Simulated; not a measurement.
**(CH2)6 chain with thiolate ends, between Au (111) faces with adatoms**

Where do the molecule's levels lie against the Fermi level, and what passes?

The experiment to be reproduced. Published conductances of hexanedithiol on gold spread over two decades, from 2 × 10⁻⁵ to 2 × 10⁻³ G0 (as collected in arXiv:0802.0629).

Main program and level: unnamed code; DFT PBE, plane waves, PAW; relaxation of a junction, electrodes held but for their tips, in the first sound run; inputs show where later runs differ.

**1. The starting structure**

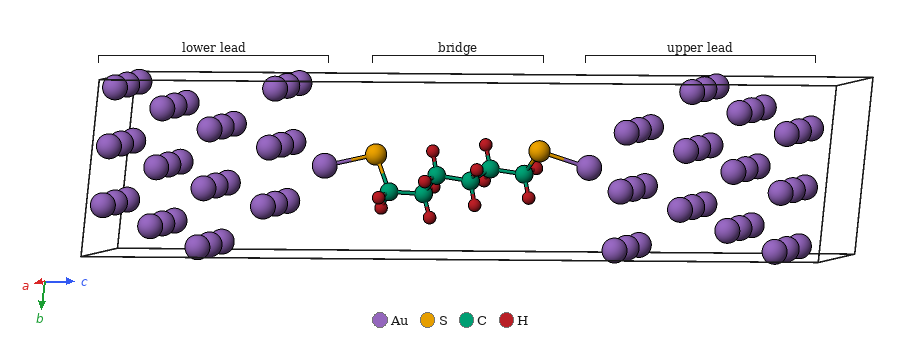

Start, viewed from the side, with the c axis across the page; gold purple, sulfur orange, carbon teal, hydrogen red.

The cell holds 94 atoms: 74 Au, 2 S, 6 C and 12 H. Its edges and angles: a = 8.825 Å, b = 8.825 Å, c = 33.184 Å, α = 90.0°, β = 90.0°, γ = 60.0°. Electrodes: Au (111) 3x3 face with an adatom; the apex atoms were set 11.904 Å apart; the free molecule is SCCCCCCS. Regions: lower lead, 37 atoms (37 Au); bridge, 20 atoms (2 S, 6 C and 12 H); upper lead, 37 atoms (37 Au). The structure is stacked along c, and the current runs across the ab planes.

**2. Relaxation of the scattering region**

The bridge and the electrodes' tips relax, while 72 atoms stay at the lead's spacing, so that the ends still repeat as a lead.

input.yaml

```yaml
crystal:
  lattice:
    - [8.8246926292, 0.0, 0.0]
    - [4.4123463146, 7.6424079975, 0.0]
    - [0.0, 0.0, 33.1838060579]
  atoms:
    - { symbol: Au, position: [0.722222222, 0.722222222, 0.0] }
    - { symbol: Au, position: [0.722222222, 0.055555556, 0.0] }
    - { symbol: Au, position: [0.722222222, 0.388888889, 0.0] }
    - { symbol: Au, position: [0.055555556, 0.722222222, 0.0] }
    - { symbol: Au, position: [0.055555556, 0.055555556, 0.0] }
    - { symbol: Au, position: [0.055555556, 0.388888889, 0.0] }
    - { symbol: Au, position: [0.388888889, 0.722222222, 0.0] }
    - { symbol: Au, position: [0.388888889, 0.055555556, 0.0] }
    - { symbol: Au, position: [0.388888889, 0.388888889, 0.0] }
    - { symbol: Au, position: [0.833333333, 0.833333333, 0.072377988] }
    - { symbol: Au, position: [0.833333333, 0.166666667, 0.072377988] }
    - { symbol: Au, position: [0.833333333, 0.5, 0.072377988] }
    - { symbol: Au, position: [0.166666667, 0.833333333, 0.072377988] }
    - { symbol: Au, position: [0.166666667, 0.166666667, 0.072377988] }
    - { symbol: Au, position: [0.166666667, 0.5, 0.072377988] }
    - { symbol: Au, position: [0.5, 0.833333333, 0.072377988] }
    - { symbol: Au, position: [0.5, 0.166666667, 0.072377988] }
    - { symbol: Au, position: [0.5, 0.5, 0.072377988] }
    - { symbol: Au, position: [0.944444444, 0.944444444, 0.144755976] }
    - { symbol: Au, position: [0.944444444, 0.277777778, 0.144755976] }
    - { symbol: Au, position: [0.944444444, 0.611111111, 0.144755976] }
    - { symbol: Au, position: [0.277777778, 0.944444444, 0.144755976] }
    - { symbol: Au, position: [0.277777778, 0.277777778, 0.144755976] }
    - { symbol: Au, position: [0.277777778, 0.611111111, 0.144755976] }
    - { symbol: Au, position: [0.611111111, 0.944444444, 0.144755976] }
    - { symbol: Au, position: [0.611111111, 0.277777778, 0.144755976] }
    - { symbol: Au, position: [0.611111111, 0.611111111, 0.144755976] }
    - { symbol: Au, position: [0.055555556, 0.055555556, 0.217133964] }
    - { symbol: Au, position: [0.055555556, 0.388888889, 0.217133964] }
    - { symbol: Au, position: [0.055555556, 0.722222222, 0.217133964] }
[... 58 atom lines left out ...]
    - { symbol: Au, position: [0.944444444, 0.611111111, 0.927622012] }
    - { symbol: Au, position: [0.944444444, 0.944444444, 0.927622012] }
    - { symbol: Au, position: [0.944444444, 0.277777778, 0.927622012] }
    - { symbol: Au, position: [0.277777778, 0.611111111, 0.927622012] }
    - { symbol: Au, position: [0.277777778, 0.944444444, 0.927622012] }
    - { symbol: Au, position: [0.277777778, 0.277777778, 0.927622012] }
kpoints:
  mp_grid: { grid: [2, 2, 1] }
scf:
  occupations: { method: fermi_dirac, width: 0.1 }
hamiltonian:
  xc: pbe
relax:
  constraints:
    - { sites: [0, 1, 2, 3, 4, 5, 6, 7, 8, 9, 10, 11, 12, 13, 14, 15, 16, 17, 18, 19, 20, 21, 22, 23, 24, 25, 26, 27, 28, 29, 30, 31, 32, 33, 34, 35, 58, 59, 60, 61, 62, 63, 64, 65, 66, 67, 68, 69, 70, 71, 72, 73, 74, 75, 76, 77, 78, 79, 80, 81, 82, 83, 84, 85, 86, 87, 88, 89, 90, 91, 92, 93] }
  f_tol: 0.05
  max_steps: 35
```

The run is started by

```
dft run input.yaml --threads 16 --pin off --max-ram 61440MiB --backend cuda --events-out ev --progress --plain --runs-dir out
```

Numbers of over 12 decimals in the logs are rounded to 6 here.

Log:

```text
Engine: dft, aarch64-unknown-linux-gnu
Pseudopotentials: kind: paw
Pseudopotential: Au, paw, valence charge 19, recommended cutoff 420 eV (normal), Au.paw
Pseudopotential: S, paw, valence charge 6, recommended cutoff 420 eV (normal), S.paw
Pseudopotential: C, paw, valence charge 4, recommended cutoff 420 eV (normal), C.paw
Pseudopotential: H, paw, valence charge 1, recommended cutoff 420 eV (normal), H.paw
Functional definition: PBE
  parameter kappa = 0.804
  parameter beta = 0.066725
  exchange = pbe_x(kappa = kappa, mu = beta*pi^2/3)
  correlation = pbe_c(beta = beta)
[...]
Crystal: 94 atoms, lattice volume = 2237.979 Å³
Basis set: ecut = 420 eV, 43725 PW (Γ), exchange–correlation on 120×120×450 points (8 copies of the dense FFT grid, shifted against one another)
Bands: 873, of which v1, the nominal top of the filled ones, is band 727 counted from 1 (726 counted from 0)
Symmetry: 1 space group operations
Space group: P1 (ITA 1), of the structure as read, at distance tolerance 1.3e-4 Å
k-points: 4
Non-local potential: Au, projectors of the file, l = 0: 3, l = 1: 2, l = 2: 2, l = 3: 1
Non-local potential: S, projectors of the file, l = 0: 2, l = 1: 2, l = 2: 2
Non-local potential: C, projectors of the file, l = 0: 2, l = 1: 2, l = 2: 1
Non-local potential: H, projectors of the file, l = 0: 2, l = 1: 1
PAW form: soft (Blöchl's): semilocal exchange-correlation on the pseudo side does not see the compensation charge
PAW one-centre angular grid: Au, 590 points (default); XC on 64 Gauss nodes
PAW one-centre angular grid: S, 110 points (default); XC on 64 Gauss nodes
PAW one-centre angular grid: C, 110 points (default); XC on 64 Gauss nodes
PAW one-centre angular grid: H, 110 points (default); XC on 64 Gauss nodes
Initial density: superposition of atomic densities (neutral atoms: chi_scale 0, normalization atom), corrected by the library's trained network
Initial wavefunctions: pseudopotential atomic-orbital guess
[...]
Functional: x = pbe(κ = 0.804, μ = 0.219515), c = pbe(β = 0.066725)
SCF iter   1: F=—  HF=-976545.274197 eV  |F-HF|=—  |Δ(HF+E_count)|=         —  Δρ=4.73e-3  dr2=2.09e1  ethr=1.77e-3  ⟨swp⟩=6.0  Hψ=13133  notcnv=0  defer=201
preconditioner: auto → LDOS  [metal: Δε(μ)=0.107 eV  Ē_g=9.081 eV  σ=0.100 eV  W_gap=0.26  n_scr=638 (ndim 8)  ℏωp=23.0 eV  f_vac=0.325  D(μ)=40.20/eV (n_scr^D=228)  β→1.0]
SCF iter   2: F=—  HF=-976546.950357 eV  |F-HF|=—  |Δ(HF+E_count)|=    1.68e0  Δρ=1.80e-2  dr2=8.55e1  ethr=1.44e-3  ⟨swp⟩=1.2  Hψ=4022  notcnv=0  defer=400  recentre
[...]
SCF iter  10: F=-976544.611661 eV  HF=-976544.611668 eV  |F-HF|=7.72e-6  |Δ(HF+E_count)|=   1.38e-5  Δρ=9.23e-6  dr2=8.33e-6  ethr=4.30e-9  ⟨swp⟩=3.0  Hψ=10943  notcnv=0
SCF 1 converged in 10 iterations: F = -976544.611661 eV  dr2 = 8.33e-6
  greatest PAW one-centre occupation: 1.000 electrons in one spin orbital (limit 2), on the Au atom at site 59 (counted from 0), in its partial waves of l = 0
relax step   1: F+E_penalty+E_count = -976544.61166075 eV  Δ(F+E_penalty+E_count) = +0.000e0 eV  max|allowed force component| = 6.577e-1 eV/Å  Δτ_max = 0.0000 Å  (10 SCF iters, dr2 threshold 6.25e-5 eV, accepted)
[...]
preconditioner: auto → LDOS  [metal: Δε(μ)=0.036 eV  Ē_g=9.267 eV  σ=0.100 eV  W_gap=0.09  n_scr=638 (ndim 8)  ℏωp=23.0 eV  f_vac=0.326  D(μ)=39.70/eV (n_scr^D=228)  β→1.0]
[...]
SCF 2 converged in 6 iterations: F = -976544.702821 eV  dr2 = 1.75e-5
  greatest PAW one-centre occupation: 1.000 electrons in one spin orbital (limit 2), on the Au atom at site 85 (counted from 0), in its partial waves of l = 0
relax step   2: F+E_penalty+E_count = -976544.70282092 eV  Δ(F+E_penalty+E_count) = -9.116e-2 eV  max|allowed force component| = 1.011e0 eV/Å  Δτ_max = 0.1942 Å  (6 SCF iters, dr2 threshold 2.70e-5 eV, accepted)
[...]
SCF 3 converged in 6 iterations: F = -976544.796982 eV  dr2 = 2.81e-6
relax step   3: F+E_penalty+E_count = -976544.79698183 eV  Δ(F+E_penalty+E_count) = -9.416e-2 eV  max|allowed force component| = 2.607e-1 eV/Å  Δτ_max = 0.0715 Å  (6 SCF iters, dr2 threshold 6.38e-5 eV, accepted)
[... from here on, the SCF cycles and remarks between the steps are left out ...]
relax step   4: F+E_penalty+E_count = -976544.81181827 eV  Δ(F+E_penalty+E_count) = -1.484e-2 eV  max|allowed force component| = 2.075e-1 eV/Å  Δτ_max = 0.0633 Å  (6 SCF iters, dr2 threshold 4.52e-6 eV, accepted)
relax step   6: F+E_penalty+E_count = -976544.82681524 eV  Δ(F+E_penalty+E_count) = -5.008e-7 eV  max|allowed force component| = 3.011e-2 eV/Å  Δτ_max = 0.0000 Å  (4 SCF iters, accepted)
relax step   8: F+E_penalty+E_count = -976544.84296615 eV  Δ(F+E_penalty+E_count) = -5.705e-3 eV  max|allowed force component| = 5.916e-2 eV/Å  Δτ_max = 0.1278 Å  (6 SCF iters, dr2 threshold 8.40e-6 eV, accepted)
relax step  10: F+E_penalty+E_count = -976544.85117207 eV  Δ(F+E_penalty+E_count) = -3.138e-3 eV  max|allowed force component| = 6.443e-2 eV/Å  Δτ_max = 0.1417 Å  (8 SCF iters, accepted)
relax step  12: F+E_penalty+E_count = -976544.85425967 eV  Δ(F+E_penalty+E_count) = -1.206e-3 eV  max|allowed force component| = 1.065e-1 eV/Å  Δτ_max = 0.1428 Å  (6 SCF iters, dr2 threshold 5.27e-6 eV, accepted)
relax step  14: F+E_penalty+E_count = -976544.85661338 eV  Δ(F+E_penalty+E_count) = -1.039e-3 eV  max|allowed force component| = 6.393e-2 eV/Å  Δτ_max = 0.0373 Å  (5 SCF iters, dr2 threshold 1.02e-5 eV, accepted)
relax step  16: F+E_penalty+E_count = -976544.85856012 eV  Δ(F+E_penalty+E_count) = -7.632e-4 eV  max|allowed force component| = 4.679e-2 eV/Å  Δτ_max = 0.0788 Å  (7 SCF iters, accepted)
relax step  18: F+E_penalty+E_count = -976544.86019777 eV  Δ(F+E_penalty+E_count) = -9.726e-4 eV  max|allowed force component| = 6.323e-2 eV/Å  Δτ_max = 0.0724 Å  (6 SCF iters, dr2 threshold 2.93e-6 eV, accepted)
relax step  20: F+E_penalty+E_count = -976544.86205046 eV  Δ(F+E_penalty+E_count) = -7.970e-4 eV  max|allowed force component| = 7.161e-2 eV/Å  Δτ_max = 0.0834 Å  (5 SCF iters, dr2 threshold 5.29e-6 eV, accepted)
relax step  22: F+E_penalty+E_count = -976544.86383218 eV  Δ(F+E_penalty+E_count) = -1.042e-3 eV  max|allowed force component| = 6.402e-2 eV/Å  Δτ_max = 0.0634 Å  (5 SCF iters, dr2 threshold 5.17e-6 eV, accepted)
relax step  24: F+E_penalty+E_count = -976544.86609061 eV  Δ(F+E_penalty+E_count) = -7.653e-4 eV  max|allowed force component| = 1.041e-1 eV/Å  Δτ_max = 0.1390 Å  (6 SCF iters, dr2 threshold 3.12e-6 eV, accepted)
[...]
relax step  26: F+E_penalty+E_count = -976544.86801520 eV  Δ(F+E_penalty+E_count) = -1.330e-3 eV  max|allowed force component| = 3.137e-2 eV/Å  Δτ_max = 0.0804 Å  (5 SCF iters, dr2 threshold 3.72e-6 eV, accepted)
[...]
- { symbol: Au, position: [0.388888889, 0.388889, 0.217133964] }
    - { symbol: Au, position: [0.388889, 0.722222, 0.217133964] }
    - { symbol: Au, position: [0.722222, 0.055555556, 0.217133964] }
    - { symbol: Au, position: [0.722222, 0.388889, 0.217133964] }
    - { symbol: Au, position: [0.722222, 0.722222, 0.217133964] }
    - { symbol: Au, position: [0.505229, 0.500586, 0.283336] }
    - { symbol: S, position: [0.470104, 0.504608, 0.351369] }
    - { symbol: C, position: [0.491164, 0.689056, 0.370449] }
    - { symbol: C, position: [0.448964, 0.718160, 0.415500] }
    - { symbol: C, position: [0.581058, 0.570233, 0.442526] }
    - { symbol: C, position: [0.555485, 0.610117, 0.487802] }
    - { symbol: C, position: [0.384961, 0.631811, 0.505233] }
    - { symbol: C, position: [0.368920, 0.657888, 0.550997] }
    - { symbol: S, position: [0.525509, 0.454068, 0.576844] }
    - { symbol: H, position: [0.625438, 0.661032, 0.364641] }
    - { symbol: H, position: [0.401268, 0.806195, 0.353221] }
    - { symbol: H, position: [0.445492, 0.841155, 0.423742] }
    - { symbol: H, position: [0.315817, 0.740783, 0.420521] }
    - { symbol: H, position: [0.713807, 0.541474, 0.434125] }
    - { symbol: H, position: [0.576887, 0.449625, 0.436254] }
    - { symbol: H, position: [0.561603, 0.729862, 0.494073] }
    - { symbol: H, position: [0.666262, 0.503648, 0.504145] }
    - { symbol: H, position: [0.271447, 0.746396, 0.491655] }
    - { symbol: H, position: [0.372318, 0.517251, 0.497304] }
    - { symbol: H, position: [0.394873, 0.762487, 0.560148] }
    - { symbol: H, position: [0.236993, 0.693322, 0.561245] }
    - { symbol: Au, position: [0.497940, 0.507923, 0.644262] }
    - { symbol: Au, position: [0.277777778, 0.277778, 0.710488048] }
    - { symbol: Au, position: [0.277777778, 0.611111, 0.710488048] }
    - { symbol: Au, position: [0.277778, 0.944444, 0.710488048] }
    - { symbol: Au, position: [0.611111111, 0.277778, 0.710488048] }
    - { symbol: Au, position: [0.611111111, 0.611111, 0.710488048] }
    - { symbol: Au, position: [0.611111111, 0.944444, 0.710488048] }
    - { symbol: Au, position: [0.944444, 0.277778, 0.710488048] }
    - { symbol: Au, position: [0.944444, 0.611111, 0.710488048] }
    - { symbol: Au, position: [0.944444, 0.944444, 0.710488048] }
    - { symbol: Au, position: [0.388888889, 0.388889, 0.782866036] }
    - { symbol: Au, position: [0.388889, 0.722222, 0.782866036] }
    - { symbol: Au, position: [0.388888889, 0.055555556, 0.782866036] }
    - { symbol: Au, position: [0.722222, 0.388889, 0.782866036] }
    - { symbol: Au, position: [0.722222, 0.722222, 0.782866036] }
    - { symbol: Au, position: [0.722222, 0.055555556, 0.782866036] }
    - { symbol: Au, position: [0.055556, 0.388889, 0.782866036] }
    - { symbol: Au, position: [0.055556, 0.722222, 0.782866036] }
    - { symbol: Au, position: [0.055556, 0.055555556, 0.782866036] }
    - { symbol: Au, position: [0.5, 0.5, 0.855244024] }
    - { symbol: Au, position: [0.500000, 0.833333, 0.855244024] }
    - { symbol: Au, position: [0.5, 0.166667, 0.855244024] }
    - { symbol: Au, position: [0.833333, 0.5, 0.855244024] }
    - { symbol: Au, position: [0.833333, 0.833333, 0.855244024] }
    - { symbol: Au, position: [0.833333, 0.166667, 0.855244024] }
    - { symbol: Au, position: [0.166666667, 0.5, 0.855244024] }
    - { symbol: Au, position: [0.166666667, 0.833333, 0.855244024] }
    - { symbol: Au, position: [0.166666667, 0.166667, 0.855244024] }
    - { symbol: Au, position: [0.611111111, 0.611111, 0.927622012] }
    - { symbol: Au, position: [0.611111111, 0.944444, 0.927622012] }
    - { symbol: Au, position: [0.611111111, 0.277778, 0.927622012] }
    - { symbol: Au, position: [0.944444, 0.611111, 0.927622012] }
    - { symbol: Au, position: [0.944444, 0.944444, 0.927622012] }
    - { symbol: Au, position: [0.944444, 0.277778, 0.927622012] }
    - { symbol: Au, position: [0.277777778, 0.611111, 0.927622012] }
    - { symbol: Au, position: [0.277778, 0.944444, 0.927622012] }
    - { symbol: Au, position: [0.277777778, 0.277778, 0.927622012] }
```

It took 45 s on 1 × NVIDIA GB200 with 16 threads of Arm Neoverse V2, shared host; peak memory 1.8 GiB; 2.2 min of CPU time.

The steps of the relaxation (22 of 27):

```csv
step,energy less that of the first step (eV),largest force component (eV/Å)
1,0.0000,0.6577
2,-0.0912,1.0106
3,-0.1853,0.2607
5,-0.2152,0.0302
6,-0.2152,0.0301
7,-0.2256,0.0918
8,-0.2313,0.0592
10,-0.2395,0.0644
11,-0.2414,0.0726
12,-0.2426,0.1065
13,-0.2439,0.1037
15,-0.2461,0.0421
16,-0.2469,0.0468
17,-0.2476,0.0541
18,-0.2485,0.0632
20,-0.2504,0.0716
21,-0.2511,0.0731
22,-0.2522,0.0640
23,-0.2537,0.0638
25,-0.2550,0.0797
26,-0.2564,0.0314
27,-0.2564,0.0310
```

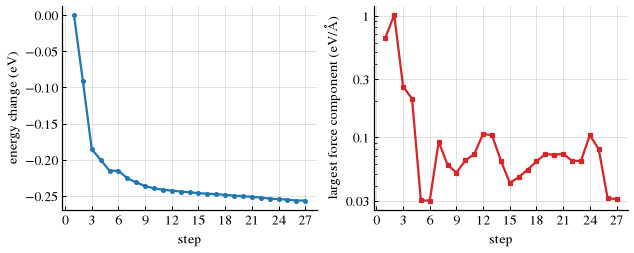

Energy and largest force along the relaxation.

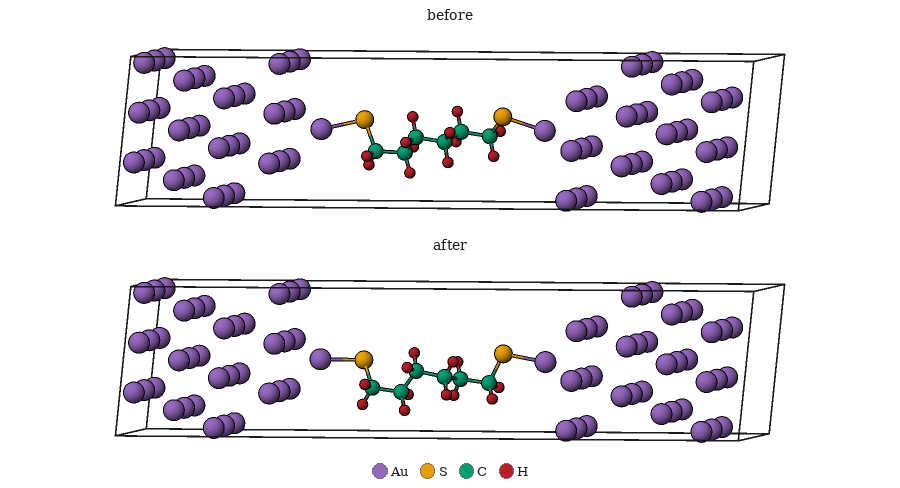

The structure before and after the relaxation, drawn at the same scale.

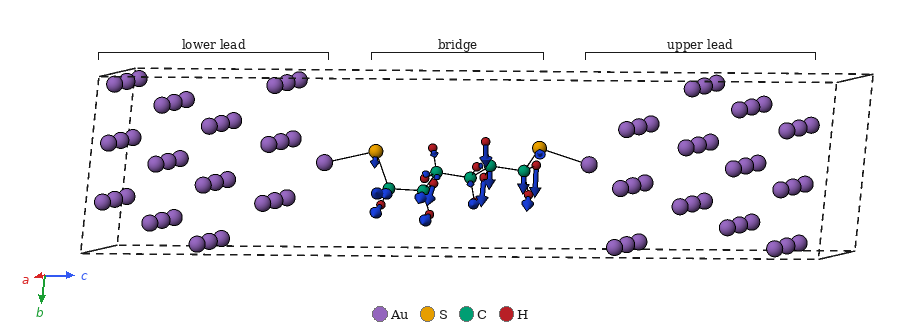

Displacements in the relaxation, scaled; the longest in the cell stands for 1.37 Å.

The atoms that moved most (Å):

```csv
atom,dx,dy,dz,length
H57,0.118,1.368,-0.047,1.374
H54,0.440,1.223,-0.042,1.300
H47,1.126,0.463,-0.132,1.224
H55,-0.354,1.082,-0.056,1.140
H48,1.070,0.345,-0.087,1.127
H49,0.647,0.894,-0.165,1.116
C43,0.095,0.899,-0.028,0.905
C44,0.118,0.879,-0.021,0.887
```

Numbers from this step:

```yaml
energy_at_zero_smearing: -976544.2242 eV
```

The largest force component on a free atom ends at 0.031 eV/Å, under the limit of 0.05. The apex atoms end 11.98 Å apart, and their nearest bridge atoms lie at 2.28 Å (Au–S) and 2.27 Å (Au–S).

(Part 1 of 3 ends here.)

[Logs are printed without paths, hosts, clocks, repeated set-up lines and the standing remarks that a program may print on its own settings, such as how far it seeks lower states.]

[Hosts, paths, dates, database ids (printed as entryN), source tags and the programs' standing remarks are cut or masked in the printed files.]
